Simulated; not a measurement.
## Run report: Bi2S3, single-point calculation

- system: Bi2S3 (5 atoms in the cell)
- method: DFT PBEsol, scalar-relativistic, plane waves, PAW, no spin polarisation

The structure was made by swapping elements on the sites of another compound; it need not be a known phase. It belongs to a series of runs on one base structure; here: band edges sought over the zone.

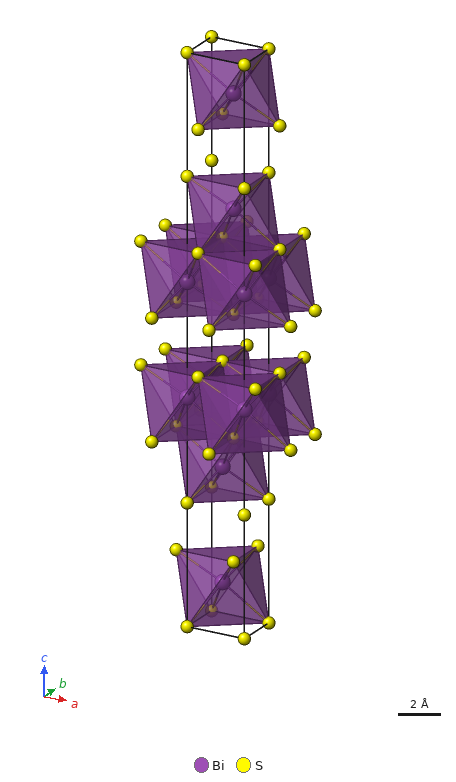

*The structure as given in the input (polyhedral view of the cell 3 times as large as that of the calculation, set on its symmetry axes, seen slightly off an axis; polyhedra are completed across the faces of the cell).*

**Input**
```yaml
crystal:
  lattice:
    - [1.9987418306, 1.1539741339, 9.3100652455]
    - [-1.9987418306, 1.1539741339, 9.3100652455]
    - [0.0, -2.3079482678, 9.3100652455]
  atoms:
    - { symbol: Bi, position: [0.3994542535, 0.3994542535, 0.3994542535] }
    - { symbol: Bi, position: [0.6005457465, 0.6005457465, 0.6005457465] }
    - { symbol: S, position: [0.0, 0.0, 0.0] }
    - { symbol: S, position: [0.2155887752, 0.2155887752, 0.2155887752] }
    - { symbol: S, position: [0.7844112248, 0.7844112248, 0.7844112248] }
basis:
  ecutwfc: 420
kpoints:
  mp_grid: { grid: [12, 12, 12] }
  band_path: { path: [VBM, CBM], npoints: 2 }
hamiltonian:
  xc: pbesol
scf:
  occupations: { method: gaussian, width: 0.02 }
output:
  forces: true
  stress: true
  eigenvalues: true
checkpoint:
  read: start.run
  write: ck
  compress: false
  write_wavefunctions: false
  write_every: 100000
```

Run on 1 thread of Arm Neoverse V1, 24 GiB of memory available, shared host.

Launched with:
```bash
dft run input.yaml --threads 1 --pin off --max-ram 2560MiB --backend cpu --events-out ev --progress --plain --runs-dir out
```

**Log**
```
basis.fft_grid_basis auto: the FFT boxes are laid along the combinations [[1, 0, -1], [0, 1, -1], [0, 0, 1]] of the cell's own vectors, 3.997, 3.997 and 9.592 Å long. The dense box has 27×27×72 points. Along the cell's own vectors, as sized, it would have 72×72×72, 7.11 times as many. Of the 12 symmetry operations that the crystal satisfies within crystal.symmetry.tolerance (time reversal apart; of a slab, those that keep its plane) the dense box along the cell's own vectors carries 12, and the one as laid loses 8 of those. basis.fft_grid_basis: typed keeps the cell's own vectors: state it where this run's energies or levels are differenced outside the engine with another run's, or held beside a run that keeps those vectors.
Engine: dft, aarch64-unknown-linux-gnu
Pseudopotentials: kind: paw
Pseudopotential: Bi, paw, valence charge 15, recommended cutoff 420 eV (normal), Bi.paw
Pseudopotential: S, paw, valence charge 6, recommended cutoff 420 eV (normal), S.paw
Functional definition: PBEsol
  exchange = pbesol_x
  correlation = pbesol_c
Crystal: 5 atoms, lattice volume = 128.842 Å³
Basis set: ecut = 420 eV, 2509 PW (Γ), FFT grids on a1−a3, a2−a3, a3, exchange–correlation on 54×54×144 points (8 copies of the dense FFT grid, shifted against one another)
Bands: 29, of which v1, the nominal top of the filled ones, is band 24 counted from 1 (23 counted from 0)
Symmetry: 12 space group operations
Space group: R-3m (ITA 166), of the structure as read, at distance tolerance 5.1e-5 Å
k-points: 189 of 1728
Non-local potential: Bi, projectors of the file, l = 0: 2, l = 1: 2, l = 2: 2, l = 3: 2
Non-local potential: S, projectors of the file, l = 0: 2, l = 1: 2, l = 2: 2
PAW form: soft (Blöchl's): semilocal exchange-correlation on the pseudo side does not see the compensation charge
PAW frozen core: Bi, regenerated for the run's functional, and the local potential with it (the file was generated under x = pbe(κ = 0.804, μ = 0.2195149727645171), c = pbe(β = 0.06672455060314922))
PAW frozen core: S, regenerated for the run's functional, and the local potential with it (the file was generated under x = pbe(κ = 0.804, μ = 0.2195149727645171), c = pbe(β = 0.06672455060314922))
PAW one-centre angular grid: Bi, 590 points (default); XC on 64 Gauss nodes
PAW one-centre angular grid: S, 110 points (default); XC on 64 Gauss nodes
Initial density: read from a saved state, or passed on in memory by an earlier SCF of this step, an earlier step, the calling program or the single point that the run made first
Stability of the state it starts from, as read at its close in the unpolarized treatment: not read negative (Ritz values of 1 − χ₀K, real part plus size of imaginary part, from 0.94 to 1.0, by its mixing steps under the symmetry group of the SCF that read it)
Initial wavefunctions: pseudopotential atomic-orbital guess
Functional: x = pbesol(κ = 0.804, μ = 0.12345679012345678), c = pbesol(β = 0.046)
iter 1 solved again at ethr=1.82e-7 eV; its pass at ethr=3.10e-3 eV (dr2=8.74e-5 eV) is discarded
SCF iter   1: F=—  HF=-27140.535772 eV  |F-HF|=—  |Δ(HF+E_count)|=         —  Δρ=6.94e-7  dr2=6.90e-10  ethr=1.82e-7  ⟨swp⟩=3.1  Hψ=42748  notcnv=0
eigensolver tolerance schedule: the retry pair's looser diagonalisation over-reported the residual by 126616.97 of it (diagonalisation noise at an unbounded share of the residual, at the tolerance the schedule requests for it); recorded, not acted on — ethr = c·dr2/N_el stays at c = 1.0e-1
preconditioner: auto → Resta (q_TF=auto, 2.314 Å⁻¹)  ε∞=3.1  [insulator: Δε(μ)=0.605 eV  Ē_g=15.738 eV  σ=0.020 eV  W_gap=1.00  n_scr=30 (ndim 8)  ℏωp=22.7 eV  f_vac=0.013  D(μ)=0.00/eV (n_scr^D=0)  ε∞_Penn≈3.1]
SCF iter   2: F=-27140.535772 eV  HF=-27140.535772 eV  |F-HF|=3.17e-10  |Δ(HF+E_count)|=   7.56e-9  Δρ=4.62e-7  dr2=3.47e-10  ethr=1.44e-12  ⟨swp⟩=7.1  Hψ=28431  notcnv=0
SCF 1 converged in 2 iterations: F = -27140.535772 eV  dr2 = 3.47e-10
  greatest PAW one-centre occupation: 0.990 electrons in one spin orbital (limit 2), on the Bi atom at site 1 (counted from 0), in its partial waves of l = 2
NSCF: frozen V_eff on 32 k-points
NSCF: frozen V_eff on 32 k-points
NSCF: frozen V_eff on 32 k-points
NSCF: frozen V_eff on 30 k-points
NSCF: frozen V_eff on 5 k-points
NSCF: frozen V_eff on 13 k-points
NSCF: frozen V_eff on 3 k-points
NSCF: frozen V_eff on 3 k-points
NSCF: frozen V_eff on 3 k-points
NSCF: frozen V_eff on 3 k-points
SCF converged after 2 iterations
Free energy (F): -27140.535772 eV
Harris-Foulkes:  -27140.535772 eV  (|F-HF|=3.17e-10)
Internal energy: -27140.535772 eV  (E = F + TS)
E sigma→0 (E₀):  -27140.535772 eV
Fermi energy:    7.927471 eV
--- Per-component energies (eV) ---
  E_band       = -247.707736
  E_kinetic    = 920.140714
  E_local      = -3864.836068  (includes V_loc(G=0)·N_el)
  E_nonlocal   = 1215.237650
  E_hartree    = 1310.533643
  E_xc         = -589.544116
  E_vxc        = -550.732138  (∫ρ·V_xc dr)
  E_paw        = -22770.325106  (= ΣΔE_a)
  E_vpaw       = -588.585092  (= ΣTr[D̂ρ^β])
  E_aug_tail   = -0.000903  (compensation charges beyond the density's cutoff)
  E_ewald      = -3362.106937
  E_core_change = 0.365352  (= ΣΔE_core)
  E_smearing   = -0.000000  (= −TS)
  E_closure    = 0.000000  (closes the sum)
  Σ components = -27140.535772   (vs F -27140.535772, Δ=0.00e0)
--- Forces (eV/Å), atoms counted from 1 ---
  atom   1  Bi     0.00000000     0.00000000    -0.00308139
  atom   2  Bi    -0.00000000    -0.00000000     0.00308139
  atom   3  S      0.00000000     0.00000000     0.00000000
  atom   4  S      0.00000000     0.00000000    -0.00366008
  atom   5  S     -0.00000000    -0.00000000     0.00366008
  max |Σ_I F_I| component: 8.67e-19 eV/Å
--- Stress (GPa, compression-positive) ---
        0.017757       0.000000       0.000000
        0.000000       0.017757      -0.000000
        0.000000      -0.000000       0.033596
  P = ⅓ Tr σ = 0.0230 GPa (0.230 kbar)
--- Band table (eV; the first three rows and the last of 189) ---
  k-point 0: bands = ["-15.1482", "-15.1482", "-15.1455", "-15.1455", "-15.1386", "-15.1348", "-15.1196", "-15.1196", "-15.1145", "-15.1145", "-6.7299", "-5.9831", "-4.7138", "-1.2975", "-0.2582", "5.7121", "5.7121", "5.7482", "5.8195", "5.8441", "5.8441", "6.3116", "6.3116", "7.6248", "8.2302", "9.5919", "9.5919", "10.1356", "10.8997"]
  k-point 1: bands = ["-15.1498", "-15.1468", "-15.1457", "-15.1430", "-15.1369", "-15.1332", "-15.1210", "-15.1199", "-15.1159", "-15.1145", "-6.6586", "-5.9179", "-4.6717", "-1.3326", "-0.3580", "5.0504", "5.1867", "5.4618", "5.7731", "5.9158", "6.2537", "6.2656", "6.4640", "7.4294", "8.6880", "9.5150", "9.7847", "10.5344", "10.7479"]
  k-point 2: bands = ["-15.1545", "-15.1508", "-15.1393", "-15.1366", "-15.1326", "-15.1290", "-15.1237", "-15.1201", "-15.1189", "-15.1141", "-6.4470", "-5.7268", "-4.5545", "-1.4638", "-0.6495", "4.2849", "4.5979", "5.0769", "5.1068", "5.6707", "6.2821", "6.4461", "6.7926", "7.0824", "9.2193", "9.9488", "10.1725", "10.1833", "11.0329"]
  k-point 188: bands = ["-15.1482", "-15.1482", "-15.1455", "-15.1455", "-15.1384", "-15.1351", "-15.1196", "-15.1196", "-15.1145", "-15.1145", "-6.6433", "-6.1777", "-4.5094", "-1.6659", "0.0772", "5.2091", "5.6626", "5.6626", "5.9807", "5.9807", "6.2039", "6.2039", "6.4116", "7.4023", "8.3405", "9.7789", "9.7789", "10.1866", "10.6740"]
```

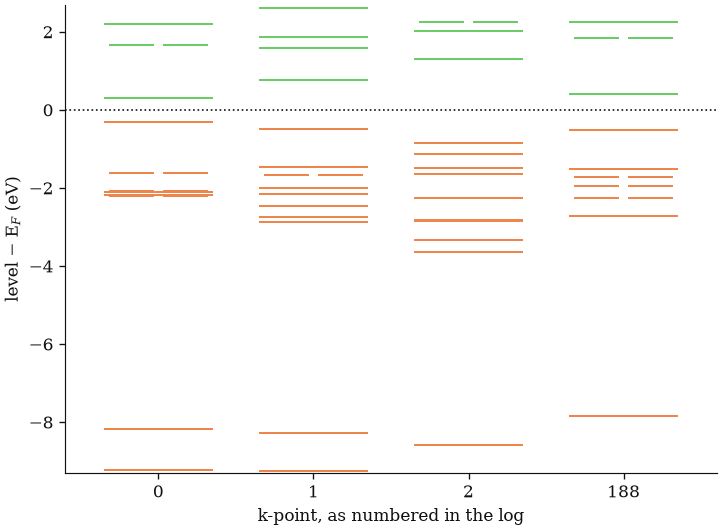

*Kohn–Sham levels near the Fermi level (dotted) at the few k-points that the log prints; levels within 0.02 eV of each other stand side by side.*

Among these points the highest filled and lowest empty levels are 0.61 eV apart, which is the gap on the mesh.

**Results in brief**

| quantity | value |
| --- | --- |
| outcome | converged |
| space group (tolerance 0.01 Å) | R-3m (166) |
| electrons treated | 48 |
| free energy | −27140.5358 eV |
| Fermi energy | 7.927 eV |
| gap on the k-point mesh | 0.61 eV |
| gap on the band path | 0.61 eV |
| pressure | 0.02 GPa |
| largest force (length of the vector) | 0.004 eV/Å |
| wall time | 43 s |
| peak memory | 0.7 GiB |

**Notes**

Spin–orbit coupling is left out, which matters for Bi.
